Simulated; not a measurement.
## SiO2: deformation potentials from strained cells

Wanted: volume and shear deformation potentials of SiO2, with elastic constants from the same runs. The cell was relaxed beforehand at this level; its volume lies 2.3 % under that of the starting entry.

Method: DFT PBEsol, scalar-relativistic, plane waves, PAW; PAW set soft_1.

### Step 1. The structure

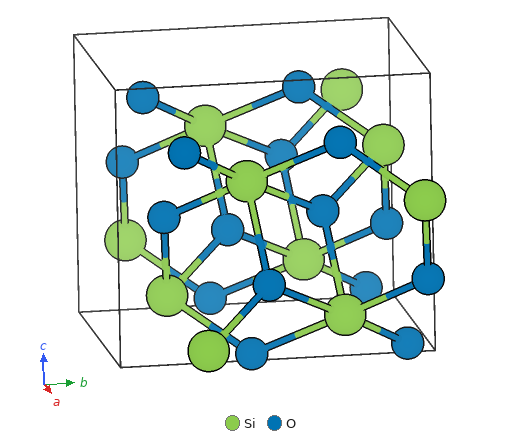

The starting structure, seen slightly off an axis (silicon green, oxygen blue). 2×1×1 cells are drawn. Some periodic images of atoms are drawn too.

Coordinates:

```cif
data_structure
_symmetry_space_group_name_H-M 'P 1'
_symmetry_Int_Tables_number 1
_cell_length_a 4.0812
_cell_length_b 5.0405
_cell_length_c 4.4956
_cell_angle_alpha 90.000
_cell_angle_beta 90.000
_cell_angle_gamma 90.000
_cell_volume 92.48
loop_
_atom_site_label
_atom_site_type_symbol
_atom_site_fract_x
_atom_site_fract_y
_atom_site_fract_z
_atom_site_occupancy
Si1 Si 0.50000 0.34796 0.75000 1
Si2 Si 0.00000 0.15204 0.25000 1
Si3 Si 0.50000 0.65204 0.25000 1
Si4 Si 0.00000 0.84796 0.75000 1
O5 O 0.26839 0.61714 0.58015 1
O6 O 0.76839 0.88286 0.41985 1
O7 O 0.23161 0.88286 0.08015 1
O8 O 0.73161 0.61714 0.91985 1
O9 O 0.26839 0.38286 0.08015 1
O10 O 0.76839 0.11714 0.91985 1
O11 O 0.23161 0.11714 0.58015 1
O12 O 0.73161 0.38286 0.41985 1
```

### Step 2. Tighter thresholds

The runs that follow take small differences, which need a base closer to rest than an ordinary relaxation gives.

input.yaml

```yaml
crystal:
  lattice:
    - [4.0812325104, 0.0, 0.0]
    - [0.0, 5.0405402925, 0.0]
    - [0.0, 0.0, 4.4955689805]
  atoms:
    - { symbol: Si, position: [0.5, 0.3479584869, 0.75] }
    - { symbol: Si, position: [0.0, 0.1520415131, 0.25] }
    - { symbol: Si, position: [0.5, 0.6520415131, 0.25] }
    - { symbol: Si, position: [0.0, 0.8479584869, 0.75] }
    - { symbol: O, position: [0.268393907, 0.6171426022, 0.5801515187] }
    - { symbol: O, position: [0.768393907, 0.8828573978, 0.4198484813] }
    - { symbol: O, position: [0.231606093, 0.8828573978, 0.0801515187] }
    - { symbol: O, position: [0.731606093, 0.6171426022, 0.9198484813] }
    - { symbol: O, position: [0.268393907, 0.3828573978, 0.0801515187] }
    - { symbol: O, position: [0.768393907, 0.1171426022, 0.9198484813] }
    - { symbol: O, position: [0.231606093, 0.1171426022, 0.5801515187] }
    - { symbol: O, position: [0.731606093, 0.3828573978, 0.4198484813] }
kpoints:
  mp_grid: { grid: [6, 4, 4] }
hamiltonian:
  xc: pbesol
  pseudopotentials: { kind: paw, paw: { folder: soft_1 }, xc_functional: pbe }
scf:
  occupations: { method: fixed }
output:
  forces: true
  stress: true
  eigenvalues: true
basis:
  ecutwfc: 600.0
relax:
  adjacent_minimum: "off"
  f_tol: 0.001
  max_steps: 60
  cell: { stress_tol: 0.01 }
```

Run with:

```console
dft run input.yaml --threads 4 --pin off --max-ram 16384MiB --backend cpu --events-out ev --progress --plain --runs-dir out
```

Numbers of over 12 decimals in the logs are rounded to 6 here.

Log:

```text
Engine: dft, aarch64-unknown-linux-gnu
Pseudopotentials: kind: paw
Pseudopotential: Si, paw, valence charge 4, recommended cutoff 420 eV (normal), soft_1/Si.paw
Pseudopotential: O, paw, valence charge 6, recommended cutoff 420 eV (normal), soft_1/O.paw
Functional definition: PBEsol
  exchange = pbesol_x
  correlation = pbesol_c
Crystal: 12 atoms, lattice volume = 92.481 Å³
[...]
- { symbol: O, position: [0.268388, 0.617158, 0.580146] }
    - { symbol: O, position: [0.768388, 0.882842, 0.419854] }
    - { symbol: O, position: [0.231612, 0.882842, 0.080146] }
    - { symbol: O, position: [0.731612, 0.617158, 0.919854] }
    - { symbol: O, position: [0.268388, 0.382842, 0.080146] }
    - { symbol: O, position: [0.768388, 0.117158, 0.919854] }
    - { symbol: O, position: [0.231612, 0.117158, 0.580146] }
    - { symbol: O, position: [0.731612, 0.382842, 0.419854] }
[key lines of the parts left out:]
SCF converged after 5 iterations
Free energy (F): -6985.093985 eV
Fermi energy:    10.181265 eV
P = ⅓ Tr σ = -0.0002 GPa (-0.002 kbar)
```

Elapsed: 18 s, on 4 threads of Arm Neoverse V2, shared host; peak memory 0.57 GiB.

Little changed from the start: no atom moved by 0.005 Å and no cell edge by 0.1 %.

A gap read on the k-mesh alone can miss the band edges.

This step gave:

```yaml
free_energy: -6985.0940 eV
pressure: -2.37e-4 GPa
energy_per_atom: -582.0912 eV
volume_per_atom: 7.707 Å³/atom
vbm_k: 0, 0, 0
cbm_k: 0, 0, 0
gap_on_the_ground_state_mesh: 5.638 eV
direct_gap_on_the_ground_state_mesh: 5.638 eV
```

### Step 3. Curvature at the band edges

The curvature is taken from levels at small steps around each extremum, in 13 directions and at two step lengths.

input.yaml

```yaml
crystal:
  lattice:
    - [4.0812800297, 0.0, 0.0]
    - [0.0, 5.0405631225, 0.0]
    - [0.0, 0.0, 4.4954315235]
  atoms:
    - { symbol: Si, position: [0.5, 0.3479215148, 0.75] }
    - { symbol: Si, position: [0.0, 0.1520784852, 0.25] }
    - { symbol: Si, position: [0.5, 0.6520784852, 0.25] }
    - { symbol: Si, position: [0.0, 0.8479215148, 0.75] }
    - { symbol: O, position: [0.2683884696, 0.6171584163, 0.580146032] }
    - { symbol: O, position: [0.7683884696, 0.8828415837, 0.419853968] }
    - { symbol: O, position: [0.2316115304, 0.8828415837, 0.080146032] }
    - { symbol: O, position: [0.7316115304, 0.6171584163, 0.919853968] }
    - { symbol: O, position: [0.2683884696, 0.3828415837, 0.080146032] }
    - { symbol: O, position: [0.7683884696, 0.1171584163, 0.919853968] }
    - { symbol: O, position: [0.2316115304, 0.1171584163, 0.580146032] }
    - { symbol: O, position: [0.7316115304, 0.3828415837, 0.419853968] }
kpoints:
  mp_grid: { grid: [6, 4, 4] }
hamiltonian:
  xc: pbesol
  pseudopotentials: { kind: paw, paw: { folder: soft_1 }, xc_functional: pbe }
scf:
  occupations: { method: gaussian, width: 0.01 }
  n_extra_bands: 18
output:
  eigenvalues: true
  eigenstates:
    kpoints:
      - [0.0, 0.0, 0.0]
      - [0.005196447, 0.0, 0.0]
      - [0.0, 0.006417844, 0.0]
      - [0.0, 0.0, 0.005723761]
      - [0.003674443, 0.004538101, 0.0]
      - [0.003674443, -0.004538101, 0.0]
      - [0.003674443, 0.0, 0.00404731]
      - [0.003674443, 0.0, -0.00404731]
      [... 151 more points cut here ...]
basis:
  ecutwfc: 600.0
checkpoint:
  read: start.run
  write: ck
  compress: false
  write_wavefunctions: false
  write_every: 100000
```

Log:

```text
Warning: checkpoint.read: basis.xc_grid differs: saved 2, current 1 (points along each axis for each point of the dense box; where the key is left out runs that use forces, runs that use the stress, dielectric runs by a finite field, finite-displacement phonons, runs of phonons.displacement_patterns under a GGA or a meta-GGA, phonons by method: dfpt, dielectric runs by the response, runs on support functions, runs on [...]
[...]
--- Band table (eV; the first three rows and the last of 36) ---
  k-point 0: bands = [... 28 lower, 9.3766, 9.7876, 9.8294, 10.1813, 15.8198, 17.8011, 18.8846, 19.0744, ... 14 higher]
  k-point 1: bands = [... 28 lower, 9.2298, 9.4880, 9.6469, 10.0667, 16.7838, 18.1852, 18.8387, 18.9007, ... 14 higher]
  k-point 2: bands = [... 28 lower, 9.4151, 9.4151, 9.7024, 9.7024, 17.9653, 17.9653, 18.2777, 18.2777, ... 14 higher]
  k-point 35: bands = [... 28 lower, 9.1714, 9.1714, 9.1714, 9.1714, 18.3922, 18.3922, 18.3922, 18.3922, ... 14 higher]
[key lines of the parts left out:]
SCF converged after 3 iterations
Free energy (F): -6985.093994 eV
Fermi energy:    13.000510 eV
```

Elapsed: 14 s, on 4 threads; peak memory 0.81 GiB.

This step gave:

* gap: 5.638 eV
* least direct gap at the extrema: 5.638 eV

Principal masses from central differences at 0.008 and 0.03 1/Å; none where several bands meet, where no mass tensor could be fitted or where the gap at the point is too small for a parabola. Band extrema:

```csv
band,point,k1,k2,k3,valleys in the zone,degeneracy,E - E_VBM (eV),direct gap there (eV),m1 (m_e),m2 (m_e),m3 (m_e),DOS mass of one valley (m_e),conductivity mass (m_e),non-parabolicity (1/eV)
conduction,Γ,0,0,0,1,1,5.638,5.638,0.39,0.416,0.418,0.408,0.408,-
valence,Γ,0,0,0,1,1,0,5.638,0.395,4.02,5.15,2.01,1.01,-
valence,Γ-X 0.67,0.3373,0,0,2,1,-0.1844,7.435,0.951,1.42,4.07,1.76,1.5,-
```

The refined gap is 5.638 eV, within a few meV of the value on the ground-state mesh.

### Step 4. Strained cell: uniform, +0.5 %

Uniform scaling of the cell gives the volume potentials and the stiffness against it.

The cell differs from the one that the last finished run ended in (a 4.081 → 4.102 Å, b 5.041 → 5.066 Å, c 4.495 → 4.518 Å).

input.yaml

```yaml
crystal:
  lattice:
    - [4.1016864299, 0.0, 0.0]
    - [0.0, 5.0657659381, 0.0]
    - [0.0, 0.0, 4.5179086812]
  atoms:
    - { symbol: Si, position: [0.5, 0.3479215148, 0.75] }
    - { symbol: Si, position: [0.0, 0.1520784852, 0.25] }
    - { symbol: Si, position: [0.5, 0.6520784852, 0.25] }
    - { symbol: Si, position: [0.0, 0.8479215148, 0.75] }
    - { symbol: O, position: [0.2683884696, 0.6171584163, 0.580146032] }
    - { symbol: O, position: [0.7683884696, 0.8828415837, 0.419853968] }
    - { symbol: O, position: [0.2316115304, 0.8828415837, 0.080146032] }
    - { symbol: O, position: [0.7316115304, 0.6171584163, 0.919853968] }
    - { symbol: O, position: [0.2683884696, 0.3828415837, 0.080146032] }
    - { symbol: O, position: [0.7683884696, 0.1171584163, 0.919853968] }
    - { symbol: O, position: [0.2316115304, 0.1171584163, 0.580146032] }
    - { symbol: O, position: [0.7316115304, 0.3828415837, 0.419853968] }
kpoints:
  mp_grid: { grid: [4, 4, 4] }
hamiltonian:
  xc: pbesol
  pseudopotentials: { kind: paw, paw: { folder: soft_1 }, xc_functional: pbe }
scf:
  occupations: { method: gaussian, width: 0.01 }
  n_extra_bands: 11
output:
  forces: true
  stress: true
  eigenvalues: true
  eigenstates: { kpoints: [[0.0, 0.0, 0.0], [0.0, 0.0, 0.0]] }
  write_potential: true
  volumetric_format: npy
basis:
  ecutwfc: 600.0
relax:
  adjacent_minimum: "off"
  f_tol: 0.002
  max_steps: 30
```

Log:

```text
[...]
- { symbol: O, position: [0.269076, 0.617472, 0.580029] }
    - { symbol: O, position: [0.769076, 0.882528, 0.419971] }
    - { symbol: O, position: [0.230924, 0.882528, 0.080029] }
    - { symbol: O, position: [0.730924, 0.617472, 0.919971] }
    - { symbol: O, position: [0.269076, 0.382528, 0.080029] }
    - { symbol: O, position: [0.769076, 0.117472, 0.919971] }
    - { symbol: O, position: [0.230924, 0.117472, 0.580029] }
    - { symbol: O, position: [0.730924, 0.382528, 0.419971] }
[key lines of the parts left out:]
SCF converged after 3 iterations
Free energy (F): -6985.074090 eV
Fermi energy:    12.633910 eV
P = ⅓ Tr σ = -4.5094 GPa (-45.094 kbar)
```

Run time: 12 s. Hardware: 4 threads; peak memory 0.54 GiB.

Hardly anything moved in the relaxation; the energy changed by under 0.2 meV an atom.

From the run's Fermi level; bands 1 to 32 are filled. Levels at the listed points:

```csv
k1,k2,k3,band 30 (eV),band 31 (eV),band 32 (eV),band 33 (eV),band 34 (eV),band 35 (eV)
0,0,0,-3.063,-3.038,-2.69,2.69,4.832,5.888
0,0,0,-3.063,-3.038,-2.69,2.69,4.832,5.888
```

The pressure is -4.51 GPa.

### Step 5. Strained cell: uniform, -0.5 %

The same strain reversed: the difference of the two runs gives the linear term.

The cell differs from the one that the last finished run ended in (a 4.102 → 4.061 Å, b 5.066 → 5.015 Å, c 4.518 → 4.473 Å).

Edit input.yaml of step 4 so:

```diff
@@ -2,5 +2,5 @@
   lattice:
-    - [4.1016864299, 0.0, 0.0]
-    - [0.0, 5.0657659381, 0.0]
-    - [0.0, 0.0, 4.5179086812]
+    - [4.0608736296, 0.0, 0.0]
+    - [0.0, 5.0153603069, 0.0]
+    - [0.0, 0.0, 4.4729543659]
   atoms:
```

Log:

```text
[...]
Crystal: 12 atoms, lattice volume = 91.100 Å³
Basis set: ecut = 600 eV, 3025 PW (Γ), exchange–correlation on 72×90×72 points (8 copies of the dense FFT grid, shifted against one another)
Bands: 43, of which v1, the nominal top of the filled ones, is band 32 counted from 1 (31 counted from 0)
Symmetry: 8 space group operations
[...]
- { symbol: O, position: [0.267707, 0.616848, 0.580244] }
    - { symbol: O, position: [0.767707, 0.883152, 0.419756] }
    - { symbol: O, position: [0.232293, 0.883152, 0.080244] }
    - { symbol: O, position: [0.732293, 0.616848, 0.919756] }
    - { symbol: O, position: [0.267707, 0.383152, 0.080244] }
    - { symbol: O, position: [0.767707, 0.116848, 0.919756] }
    - { symbol: O, position: [0.232293, 0.116848, 0.580244] }
    - { symbol: O, position: [0.732293, 0.383152, 0.419756] }
[key lines of the parts left out:]
SCF converged after 3 iterations
Free energy (F): -6985.073458 eV
Fermi energy:    13.374155 eV
P = ⅓ Tr σ = 4.8301 GPa (48.301 kbar)
```

Elapsed: 11 s, on 4 threads; peak memory 0.53 GiB.

Hardly anything moved in the relaxation; the energy changed by under 0.2 meV an atom.

From the run's Fermi level; bands 1 to 32 are filled. Levels at the listed points:

```csv
k1,k2,k3,band 30 (eV),band 31 (eV),band 32 (eV),band 33 (eV),band 34 (eV),band 35 (eV)
0,0,0,-3.367,-3.307,-2.951,2.951,4.769,5.88
0,0,0,-3.367,-3.307,-2.951,2.951,4.769,5.88
```

The pressure is 4.83 GPa.

### Step 6. Strained cell: along x, +0.5 %

A stretch along x gives the potentials and stresses for that axis.

The cell differs from the one that the last finished run ended in (a 4.061 → 4.102 Å, b 5.015 → 5.041 Å, c 4.473 → 4.495 Å).

Edit input.yaml of step 5 so:

```diff
@@ -2,5 +2,5 @@
   lattice:
-    - [4.0608736296, 0.0, 0.0]
-    - [0.0, 5.0153603069, 0.0]
-    - [0.0, 0.0, 4.4729543659]
+    - [4.1016864299, 0.0, 0.0]
+    - [0.0, 5.0405631225, 0.0]
+    - [0.0, 0.0, 4.4954315235]
   atoms:
```

Log:

```text
[...]
Crystal: 12 atoms, lattice volume = 92.942 Å³
Basis set: ecut = 600 eV, 3077 PW (Γ), exchange–correlation on 72×90×72 points (8 copies of the dense FFT grid, shifted against one another)
Bands: 43, of which v1, the nominal top of the filled ones, is band 32 counted from 1 (31 counted from 0)
Symmetry: 8 space group operations
[...]
- { symbol: O, position: [0.268890, 0.617201, 0.580072] }
    - { symbol: O, position: [0.768890, 0.882799, 0.419928] }
    - { symbol: O, position: [0.231110, 0.882799, 0.080072] }
    - { symbol: O, position: [0.731110, 0.617201, 0.919928] }
    - { symbol: O, position: [0.268890, 0.382799, 0.080072] }
    - { symbol: O, position: [0.768890, 0.117201, 0.919928] }
    - { symbol: O, position: [0.231110, 0.117201, 0.580072] }
    - { symbol: O, position: [0.731110, 0.382799, 0.419928] }
[key lines of the parts left out:]
SCF converged after 3 iterations
Free energy (F): -6985.090128 eV
Fermi energy:    12.865618 eV
P = ⅓ Tr σ = -1.4480 GPa (-14.480 kbar)
```

The job ended after 11 s (4 threads; peak memory 0.54 GiB).

No atom moved by 0.005 Å in the relaxation.

From the run's Fermi level; bands 1 to 32 are filled. Levels at the listed points:

```csv
k1,k2,k3,band 30 (eV),band 31 (eV),band 32 (eV),band 33 (eV),band 34 (eV),band 35 (eV)
0,0,0,-3.135,-3.105,-2.792,2.792,4.836,5.951
0,0,0,-3.135,-3.105,-2.792,2.792,4.836,5.951
```

### Step 7. Strained cell: along x, -0.5 %

The same strain reversed: the difference of the two runs gives the linear term.

The cell differs from the one that the last finished run ended in (a 4.102 → 4.061 Å).

Edit input.yaml of step 6 so:

```diff
@@ -2,3 +2,3 @@
   lattice:
-    - [4.1016864299, 0.0, 0.0]
+    - [4.0608736296, 0.0, 0.0]
     - [0.0, 5.0405631225, 0.0]
```

Log:

```text
[...]
Crystal: 12 atoms, lattice volume = 92.017 Å³
Basis set: ecut = 600 eV, 3049 PW (Γ), exchange–correlation on 72×90×72 points (8 copies of the dense FFT grid, shifted against one another)
Bands: 43, of which v1, the nominal top of the filled ones, is band 32 counted from 1 (31 counted from 0)
Symmetry: 8 space group operations
[...]
- { symbol: O, position: [0.267892, 0.617118, 0.580217] }
    - { symbol: O, position: [0.767892, 0.882882, 0.419783] }
    - { symbol: O, position: [0.232108, 0.882882, 0.080217] }
    - { symbol: O, position: [0.732108, 0.617118, 0.919783] }
    - { symbol: O, position: [0.267892, 0.382882, 0.080217] }
    - { symbol: O, position: [0.767892, 0.117118, 0.919783] }
    - { symbol: O, position: [0.232108, 0.117118, 0.580217] }
    - { symbol: O, position: [0.732108, 0.382882, 0.419783] }
[key lines of the parts left out:]
SCF converged after 3 iterations
Free energy (F): -6985.090104 eV
Fermi energy:    13.136387 eV
P = ⅓ Tr σ = 1.4875 GPa (14.875 kbar)
```

Wall time 11 s (4 threads); peak memory 0.53 GiB; 44 s of CPU time.

Hardly anything moved in the relaxation; the energy changed by under 0.2 meV an atom.

From the run's Fermi level; bands 1 to 32 are filled. Levels at the listed points:

```csv
k1,k2,k3,band 30 (eV),band 31 (eV),band 32 (eV),band 33 (eV),band 34 (eV),band 35 (eV)
0,0,0,-3.291,-3.238,-2.846,2.846,4.765,5.817
0,0,0,-3.291,-3.238,-2.846,2.846,4.765,5.817
```

### Step 8. Strained cell: along y, +0.5 %

A stretch along y gives the potentials and stresses for that axis.

The cell differs from the one that the last finished run ended in (a 4.061 → 4.081 Å, b 5.041 → 5.066 Å).

Edit input.yaml of step 7 so:

```diff
@@ -2,4 +2,4 @@
   lattice:
-    - [4.0608736296, 0.0, 0.0]
-    - [0.0, 5.0405631225, 0.0]
+    - [4.0812800297, 0.0, 0.0]
+    - [0.0, 5.0657659381, 0.0]
     - [0.0, 0.0, 4.4954315235]
```

Log:

```text
[...]
Crystal: 12 atoms, lattice volume = 92.942 Å³
Basis set: ecut = 600 eV, 3077 PW (Γ), exchange–correlation on 72×90×72 points (8 copies of the dense FFT grid, shifted against one another)
Bands: 43, of which v1, the nominal top of the filled ones, is band 32 counted from 1 (31 counted from 0)
Symmetry: 8 space group operations
[...]
- { symbol: O, position: [0.268393, 0.617286, 0.580037] }
    - { symbol: O, position: [0.768393, 0.882714, 0.419963] }
    - { symbol: O, position: [0.231607, 0.882714, 0.080037] }
    - { symbol: O, position: [0.731607, 0.617286, 0.919963] }
    - { symbol: O, position: [0.268393, 0.382714, 0.080037] }
    - { symbol: O, position: [0.768393, 0.117286, 0.919963] }
    - { symbol: O, position: [0.231607, 0.117286, 0.580037] }
    - { symbol: O, position: [0.731607, 0.382714, 0.419963] }
[key lines of the parts left out:]
SCF converged after 5 iterations
Free energy (F): -6985.089803 eV
Fermi energy:    12.886734 eV
P = ⅓ Tr σ = -1.5233 GPa (-15.233 kbar)
```

The job ended after 7.8 s (4 threads; peak memory 0.54 GiB; 30 s of CPU time).

From the run's Fermi level; bands 1 to 32 are filled. Levels at the listed points:

```csv
k1,k2,k3,band 30 (eV),band 31 (eV),band 32 (eV),band 33 (eV),band 34 (eV),band 35 (eV)
0,0,0,-3.196,-3.135,-2.768,2.768,4.75,5.854
0,0,0,-3.196,-3.135,-2.768,2.768,4.75,5.854
```

### Step 9. Strained cell: along y, -0.5 %

The opposite sign, so that central differences cancel the even orders.

The cell differs from the one that the last finished run ended in (b 5.066 → 5.015 Å).

Edit input.yaml of step 8 so:

```diff
@@ -3,3 +3,3 @@
     - [4.0812800297, 0.0, 0.0]
-    - [0.0, 5.0657659381, 0.0]
+    - [0.0, 5.0153603069, 0.0]
     - [0.0, 0.0, 4.4954315235]
```

Log:

```text
[...]
Crystal: 12 atoms, lattice volume = 92.017 Å³
Basis set: ecut = 600 eV, 3057 PW (Γ), exchange–correlation on 72×90×72 points (8 copies of the dense FFT grid, shifted against one another)
Bands: 43, of which v1, the nominal top of the filled ones, is band 32 counted from 1 (31 counted from 0)
Symmetry: 8 space group operations
[...]
- { symbol: O, position: [0.268389, 0.617035, 0.580240] }
    - { symbol: O, position: [0.768389, 0.882965, 0.419760] }
    - { symbol: O, position: [0.231611, 0.882965, 0.080240] }
    - { symbol: O, position: [0.731611, 0.617035, 0.919760] }
    - { symbol: O, position: [0.268389, 0.382965, 0.080240] }
    - { symbol: O, position: [0.768389, 0.117035, 0.919760] }
    - { symbol: O, position: [0.231611, 0.117035, 0.580240] }
    - { symbol: O, position: [0.731611, 0.382965, 0.419760] }
[key lines of the parts left out:]
SCF converged after 5 iterations
Free energy (F): -6985.089702 eV
Fermi energy:    13.114868 eV
P = ⅓ Tr σ = 1.5742 GPa (15.742 kbar)
```

It took 7.8 s on 4 threads; peak memory 0.53 GiB.

From the run's Fermi level; bands 1 to 32 are filled. Levels at the listed points:

```csv
k1,k2,k3,band 30 (eV),band 31 (eV),band 32 (eV),band 33 (eV),band 34 (eV),band 35 (eV)
0,0,0,-3.229,-3.207,-2.87,2.87,4.852,5.912
0,0,0,-3.229,-3.207,-2.87,2.87,4.852,5.912
```

(Continued in part 2 of 2.)

[Launcher and loader lines and one remark on files are left out of these logs.]

[Logs are printed without paths, hosts, clocks, repeated set-up lines and the standing remarks that a program may print on its own settings, such as how far it seeks lower states.]

[Hosts, paths, dates, database ids (printed as entryN), source tags and the programs' standing remarks are cut or masked in the printed files.]
